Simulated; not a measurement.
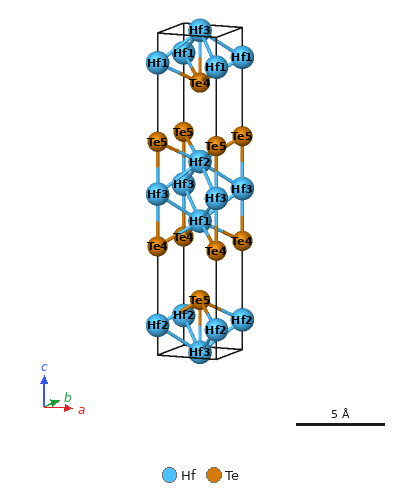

The input geometry (ball-and-stick view of the cell 2 times as large as that of the calculation, set on its symmetry axes, seen slightly off an axis; atoms are numbered from 1 in the order of the input). Near neighbours in the crystal (not all of them lie inside the picture): Hf has 4 Hf at 3.13 Å and 4 Te at 2.92 Å; Hf has 8 Hf at 3.13 Å and 2 Te at 3.04 Å; Te has 5 Hf at 2.92 to 3.04 Å.

# Geometry relaxation, with input and output: Hf$_{3}$Te$_{2}$ (part 1 of 2)

- system: Hf$_{3}$Te$_{2}$ (5 atoms in the cell)
- method: DFT PBEsol, scalar-relativistic, plane waves, PAW, no spin polarisation

The structure derives from a Materials Project entry. Figures and captions count atoms from 1; the log counts them from 0 in places.

Input file
```yaml
crystal:
  lattice:
    - [-1.8418262693, 1.8418262693, 9.3584368533]
    - [1.8418262693, -1.8418262693, 9.3584368533]
    - [1.8418262693, 1.8418262693, -9.3584368533]
  atoms:
    - { symbol: Hf, position: [0.9075946, 0.9075946, 0.0] }
    - { symbol: Hf, position: [0.0924054, 0.0924054, 0.0] }
    - { symbol: Hf, position: [0.5, 0.5, 0.0] }
    - { symbol: Te, position: [0.33751677, 0.33751677, 0.0] }
    - { symbol: Te, position: [0.66248323, 0.66248323, 0.0] }
basis:
  ecutwfc: 420
  ecutrho_ratio: 4
kpoints:
  mp_grid: { grid: [12, 12, 12] }
hamiltonian:
  xc: pbesol
scf:
  occupations: { method: gaussian, width: 0.05 }
output:
  forces: true
  stress: true
  eigenvalues: true
relax:
  f_tol: 0.02
  max_steps: 40
  cell: { stress_tol: 0.2, fix: [volume] }
```

Run on 8 threads of AMD EPYC (Zen 3), 32 GiB of memory available, shared host.

Command:
```bash
dft run input.yaml --threads 8 --pin off --max-ram 15360MiB --backend cpu --events-out ev --progress --plain --runs-dir out
```

Output
```
basis.fft_grid_basis auto: the FFT boxes are laid along the combinations [[1, 0, 1], [0, 1, 1], [0, 0, 1]] of the cell's own vectors, 3.684, 3.684 and 9.714 Å long. The dense box has 25×25×72 points. Along the cell's own vectors, as sized, it would have 72×72×72, 8.29 times as many. Of the 16 symmetry operations that the crystal satisfies within crystal.symmetry.tolerance (time reversal apart; of a slab, those that keep its plane) the dense box along the cell's own vectors carries 16, and the one as laid loses 12 of those. basis.fft_grid_basis: typed keeps the cell's own vectors: state it where this run's energies or levels are differenced outside the engine with another run's, or held beside a run that keeps those vectors.
Engine: dft, x86_64-unknown-linux-gnu
Pseudopotentials: kind: paw
Pseudopotential: Hf, paw, valence charge 26, recommended cutoff 420 eV (normal), Hf.paw
Pseudopotential: Te, paw, valence charge 16, recommended cutoff 420 eV (normal), Te.paw
Functional definition: PBEsol
  exchange = pbesol_x
  correlation = pbesol_c
Crystal: 5 atoms, lattice volume = 126.987 Å³
Basis set: ecut = 420 eV, 2499 PW (Γ), FFT grids on a1+a3, a2+a3, a3, exchange–correlation on 50×50×144 points (8 copies of the dense FFT grid, shifted against one another)
Bands: 66, of which v1, the nominal top of the filled ones, is band 55 counted from 1 (54 counted from 0)
Symmetry: 16 space group operations
Space group: I4/mmm (ITA 139), of the structure as read, at distance tolerance 5.0e-5 Å
k-points: 163 of 1728
Non-local potential: Hf, projectors of the file, l = 0: 3, l = 1: 2, l = 2: 2, l = 3: 3
Non-local potential: Te, projectors of the file, l = 0: 2, l = 1: 2, l = 2: 2, l = 3: 2
PAW form: soft (Blöchl's): semilocal exchange-correlation on the pseudo side does not see the compensation charge
PAW frozen core: Hf, regenerated for the run's functional, and the local potential with it (the file was generated under x = pbe(κ = 0.804, μ = 0.2195149727645171), c = pbe(β = 0.06672455060314922))
PAW frozen core: Te, regenerated for the run's functional, and the local potential with it (the file was generated under x = pbe(κ = 0.804, μ = 0.2195149727645171), c = pbe(β = 0.06672455060314922))
PAW one-centre angular grid: Hf, 590 points (default); XC on 64 Gauss nodes
PAW one-centre angular grid: Te, 590 points (default); XC on 64 Gauss nodes
Initial density: superposition of atomic densities (neutral atoms: chi_scale 0, normalization atom), corrected by the library's trained network
Initial wavefunctions: pseudopotential atomic-orbital guess
Functional: x = pbesol(κ = 0.804, μ = 0.12345679012345678), c = pbesol(β = 0.046)
SCF iter   1: F=—  HF=-60600.249071 eV  |F-HF|=—  |Δ(HF+E_count)|=         —  Δρ=5.06e-3  dr2=1.96e-1  ethr=1.77e-3  ⟨swp⟩=6.0  Hψ=35518  notcnv=0  defer=39
preconditioner: auto → LDOS  [metal: Δε(μ)=0.002 eV  Ē_g=16.468 eV  σ=0.050 eV  W_gap=0.02  n_scr=42 (ndim 8)  ℏωp=30.2 eV  f_vac=0.073  D(μ)=1.63/eV (n_scr^D=4)  β→1.0]
SCF iter   2: F=—  HF=-60600.254272 eV  |F-HF|=—  |Δ(HF+E_count)|=   5.20e-3  Δρ=4.16e-3  dr2=2.41e-1  ethr=1.78e-4  ⟨swp⟩=3.0  Hψ=15976  notcnv=0  defer=599
SCF iter   3: F=—  HF=-60600.225791 eV  |F-HF|=—  |Δ(HF+E_count)|=   2.85e-2  Δρ=7.99e-4  dr2=3.08e-3  ethr=1.78e-4  ⟨swp⟩=2.6  Hψ=13047  notcnv=0  defer=599
SCF iter   4: F=—  HF=-60600.225429 eV  |F-HF|=—  |Δ(HF+E_count)|=   3.62e-4  Δρ=3.40e-4  dr2=1.46e-4  ethr=2.80e-6  ⟨swp⟩=2.0  Hψ=18787  notcnv=0  defer=589
SCF iter   5: F=—  HF=-60600.225335 eV  |F-HF|=—  |Δ(HF+E_count)|=   9.40e-5  Δρ=8.14e-5  dr2=1.41e-5  ethr=1.33e-7  ⟨swp⟩=2.0  Hψ=18790  notcnv=0  defer=589
SCF iter   6: F=—  HF=-60600.225316 eV  |F-HF|=—  |Δ(HF+E_count)|=   1.98e-5  Δρ=2.87e-5  dr2=6.06e-7  ethr=1.28e-8  ⟨swp⟩=2.0  Hψ=19310  notcnv=0  defer=589
SCF iter   7: F=-60600.225316 eV  HF=-60600.225316 eV  |F-HF|=1.65e-8  |Δ(HF+E_count)|=   5.46e-8  Δρ=1.08e-5  dr2=8.82e-8  ethr=9.09e-11  ⟨swp⟩=10.7  Hψ=47966  notcnv=0
SCF 1 converged in 7 iterations: F = -60600.225316 eV  dr2 = 8.82e-8
  greatest PAW one-centre occupation: 0.998 electrons in one spin orbital (limit 2), on the Te atom at site 4 (counted from 0), in its partial waves of l = 2
relax step   1: F+E_penalty+E_count = -60600.22531557 eV  Δ(F+E_penalty+E_count) = +0.000e0 eV  max|allowed force component| = 1.609e-1 eV/Å  Δτ_max = 0.0000 Å  P = -2.324 GPa  Ω = 126.987 Å³  fix = [volume]  reactions: volume -2.324 GPa  (7 SCF iters, dr2 threshold 1.00e-7 eV, accepted)
Basis set: ecut = 420 eV, 2491 PW (Γ), FFT grids on a1+a3, a2+a3, a3, exchange–correlation on 50×50×144 points (8 copies of the dense FFT grid, shifted against one another)
Initial density: handed on by an earlier stage of this run
Initial wavefunctions: those handed on with the density
iter 1 solved again at ethr=3.68e-4 eV; its pass at ethr=3.10e-3 eV (dr2=4.05e-1 eV) is discarded
SCF iter   1: F=—  HF=-60600.270105 eV  |F-HF|=—  |Δ(HF+E_count)|=         —  Δρ=1.03e-2  dr2=4.05e-1  ethr=3.68e-4  ⟨swp⟩=2.0  Hψ=39094  notcnv=0  defer=3
preconditioner: auto → LDOS  [metal: Δε(μ)=0.008 eV  Ē_g=16.524 eV  σ=0.050 eV  W_gap=0.09  n_scr=42 (ndim 8)  ℏωp=30.2 eV  f_vac=0.107  D(μ)=3.75/eV (n_scr^D=22)  β→1.0]
SCF iter   2: F=—  HF=-60600.240213 eV  |F-HF|=—  |Δ(HF+E_count)|=   2.99e-2  Δρ=8.55e-3  dr2=1.27e-1  ethr=3.68e-4  ⟨swp⟩=3.3  Hψ=23220  notcnv=0  defer=25
SCF iter   3: F=—  HF=-60600.199474 eV  |F-HF|=—  |Δ(HF+E_count)|=   4.07e-2  Δρ=1.95e-3  dr2=6.67e-3  ethr=1.16e-4  ⟨swp⟩=3.0  Hψ=22590  notcnv=0  defer=686
SCF iter   4: F=—  HF=-60600.197766 eV  |F-HF|=—  |Δ(HF+E_count)|=   1.71e-3  Δρ=6.87e-4  dr2=9.35e-4  ethr=6.06e-6  ⟨swp⟩=2.0  Hψ=18477  notcnv=0  defer=686
SCF iter   5: F=—  HF=-60600.197698 eV  |F-HF|=—  |Δ(HF+E_count)|=   6.86e-5  Δρ=2.68e-4  dr2=7.72e-5  ethr=8.50e-7  ⟨swp⟩=2.0  Hψ=16919  notcnv=0  defer=686
SCF iter   6: F=—  HF=-60600.197652 eV  |F-HF|=—  |Δ(HF+E_count)|=   4.55e-5  Δρ=9.61e-5  dr2=1.20e-5  ethr=7.02e-8  ⟨swp⟩=2.0  Hψ=19060  notcnv=0  defer=686
SCF iter   7: F=—  HF=-60600.197650 eV  |F-HF|=—  |Δ(HF+E_count)|=   2.30e-6  Δρ=3.66e-5  dr2=1.69e-6  ethr=1.09e-8  ⟨swp⟩=2.0  Hψ=16912  notcnv=0  defer=686
SCF iter   8: F=-60600.197650 eV  HF=-60600.197650 eV  |F-HF|=9.61e-9  |Δ(HF+E_count)|=   1.11e-8  Δρ=6.75e-6  dr2=4.09e-8  ethr=4.55e-10  ⟨swp⟩=9.5  Hψ=48350  notcnv=0
SCF 2 converged in 8 iterations: F = -60600.197650 eV  dr2 = 4.09e-8
relax step   2: F+E_penalty+E_count = -60600.19764974 eV  Δ(F+E_penalty+E_count) = +2.767e-2 eV  max|allowed force component| = 3.945e-1 eV/Å  Δτ_max = 0.0993 Å  P = +0.282 GPa  Ω = 126.987 Å³  energy of the carried Pulay correction = +9.661e-18 eV  fix = [volume]  (8 SCF iters, dr2 threshold 5.00e-7 eV, rejected (line search))
Basis set: ecut = 420 eV, 2483 PW (Γ), FFT grids on a1+a3, a2+a3, a3, exchange–correlation on 50×50×144 points (8 copies of the dense FFT grid, shifted against one another)
iter 1 solved again at ethr=1.69e-4 eV; its pass at ethr=3.10e-3 eV (dr2=1.86e-1 eV) is discarded
SCF iter   1: F=—  HF=-60600.267795 eV  |F-HF|=—  |Δ(HF+E_count)|=         —  Δρ=7.21e-3  dr2=1.89e-1  ethr=1.69e-4  ⟨swp⟩=1.6  Hψ=39265  notcnv=0
preconditioner: auto → LDOS  [metal: Δε(μ)=0.010 eV  Ē_g=16.460 eV  σ=0.050 eV  W_gap=0.12  n_scr=42 (ndim 8)  ℏωp=30.2 eV  f_vac=0.083  D(μ)=1.75/eV (n_scr^D=4)  β→1.0]
SCF iter   2: F=—  HF=-60600.266833 eV  |F-HF|=—  |Δ(HF+E_count)|=   9.62e-4  Δρ=6.83e-3  dr2=1.47e-1  ethr=1.69e-4  ⟨swp⟩=3.4  Hψ=23273  notcnv=0  defer=14
SCF iter   3: F=—  HF=-60600.231544 eV  |F-HF|=—  |Δ(HF+E_count)|=   3.53e-2  Δρ=7.60e-4  dr2=5.37e-4  ethr=1.33e-4  ⟨swp⟩=2.7  Hψ=22109  notcnv=0  defer=583
SCF iter   4: F=—  HF=-60600.231578 eV  |F-HF|=—  |Δ(HF+E_count)|=   3.41e-5  Δρ=2.57e-4  dr2=7.96e-5  ethr=4.88e-7  ⟨swp⟩=2.0  Hψ=17401  notcnv=0  defer=583
SCF iter   5: F=—  HF=-60600.231542 eV  |F-HF|=—  |Δ(HF+E_count)|=   3.59e-5  Δρ=1.04e-4  dr2=1.32e-5  ethr=7.24e-8  ⟨swp⟩=2.0  Hψ=19097  notcnv=0  defer=583
SCF iter   6: F=—  HF=-60600.231517 eV  |F-HF|=—  |Δ(HF+E_count)|=   2.48e-5  Δρ=2.99e-5  dr2=6.80e-7  ethr=1.20e-8  ⟨swp⟩=2.0  Hψ=19097  notcnv=0  defer=583
SCF iter   7: F=—  HF=-60600.231511 eV  |F-HF|=—  |Δ(HF+E_count)|=   6.35e-6  Δρ=9.38e-6  dr2=1.65e-7  ethr=6.18e-10  ⟨swp⟩=2.0  Hψ=18622  notcnv=0  defer=583
SCF iter   8: F=—  HF=-60600.231511 eV  |F-HF|=—  |Δ(HF+E_count)|=   5.47e-9  Δρ=2.93e-6  dr2=9.87e-9  ethr=1.50e-10  ⟨swp⟩=2.0  Hψ=18392  notcnv=0  defer=583
SCF iter   9: F=-60600.231511 eV  HF=-60600.231511 eV  |F-HF|=2.62e-10  |Δ(HF+E_count)|=   2.17e-9  Δρ=6.91e-7  dr2=5.86e-10  ethr=1.00e-12  ⟨swp⟩=8.7  Hψ=48692  notcnv=0
the search or the solves at the SCF's close seem to have found levels that the self-consistency loop had missed (the run counts 2). By its estimate they hold under 1e-12 electrons; where the run keeps them, the occupations were computed again with them
SCF 3 converged in 9 iterations: F = -60600.231511 eV  dr2 = 5.86e-10
relax step   3: F+E_penalty+E_count = -60600.23151065 eV  Δ(F+E_penalty+E_count) = -6.195e-3 eV  max|allowed force component| = 1.429e-2 eV/Å  Δτ_max = 0.0300 Å  P = -1.567 GPa  Ω = 126.987 Å³  fix = [volume]  reactions: volume -1.567 GPa  (9 SCF iters, accepted)
Initial wavefunctions: pseudopotential atomic-orbital guess (no wavefunctions were taken with the density)
iter 1 solved again at ethr=1.38e-7 eV; its pass at ethr=3.10e-3 eV (dr2=1.52e-4 eV) is discarded
SCF iter   1: F=—  HF=-60600.231518 eV  |F-HF|=—  |Δ(HF+E_count)|=         —  Δρ=4.34e-5  dr2=5.08e-8  ethr=1.38e-7  ⟨swp⟩=4.0  Hψ=65724  notcnv=0
eigensolver tolerance schedule: the retry pair's looser diagonalisation over-reported the residual by 2998.51 of it (diagonalisation noise at 0.15 of the residual, at the tolerance the schedule requests for it); recorded, not acted on — ethr = c·dr2/N_el stays at c = 1.0e-1
preconditioner: auto → LDOS  [metal: Δε(μ)=0.003 eV  Ē_g=16.483 eV  σ=0.050 eV  W_gap=0.04  n_scr=42 (ndim 8)  ℏωp=30.2 eV  f_vac=0.085  D(μ)=1.72/eV (n_scr^D=4)  β→1.0]
SCF iter   2: F=—  HF=-60600.231507 eV  |F-HF|=—  |Δ(HF+E_count)|=   1.07e-5  Δρ=9.40e-7  dr2=8.16e-10  ethr=4.62e-11  ⟨swp⟩=3.0  Hψ=21809  notcnv=0
SCF iter   3: F=—  HF=-60600.231507 eV  |F-HF|=—  |Δ(HF+E_count)|=  7.06e-10  Δρ=9.88e-7  dr2=1.27e-9  ethr=1.00e-12  ⟨swp⟩=7.0  Hψ=49263  notcnv=0
SCF iter   4: F=-60600.231507 eV  HF=-60600.231507 eV  |F-HF|=1.46e-10  |Δ(HF+E_count)|=   1.35e-9  Δρ=1.71e-7  dr2=1.06e-10  ethr=1.00e-12  ⟨swp⟩=3.0  Hψ=43621  notcnv=0
SCF 4 converged in 4 iterations: F = -60600.231507 eV  dr2 = 1.06e-10
relax step   4: F+E_penalty+E_count = -60600.23150744 eV  Δ(F+E_penalty+E_count) = +3.204e-6 eV  max|allowed force component| = 1.431e-2 eV/Å  Δτ_max = 0.0000 Å  P = -1.567 GPa  Ω = 126.987 Å³  fix = [volume]  reactions: volume -1.567 GPa  stress off target by 9.07e-3 GPa on what of the cell is left free  SCF on the basis re-selected at this cell (its energy is not comparable with the rows above)  (4 SCF iters)
```

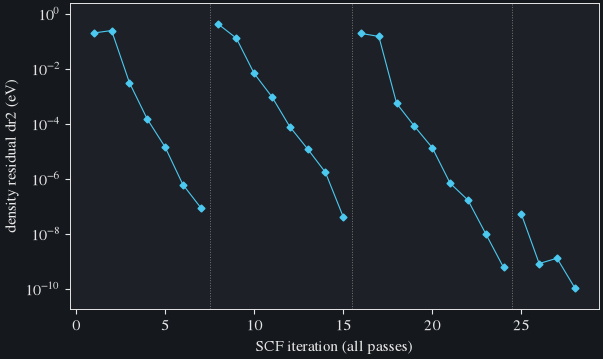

Convergence of the self-consistent field: density residual dr2 against the SCF iteration. The dotted lines part the SCF passes of the relaxation: geometry steps, rejected trials and re-solves on a re-selected basis. The passes take 7, 8, 9 and 4 iterations.

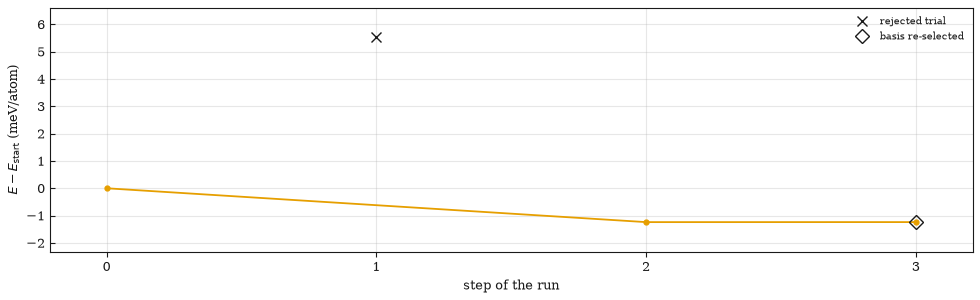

Progress of the relaxation, step by step (the first geometry is step 0 here and step 1 in the log).

Run time: the PBEsol fixed-volume relaxation behind this (5 atoms in its input) needed 34 s of wall time on 8 threads of AMD EPYC 7R43 (Zen 3). The machine was shared with other jobs. The program was a development build.
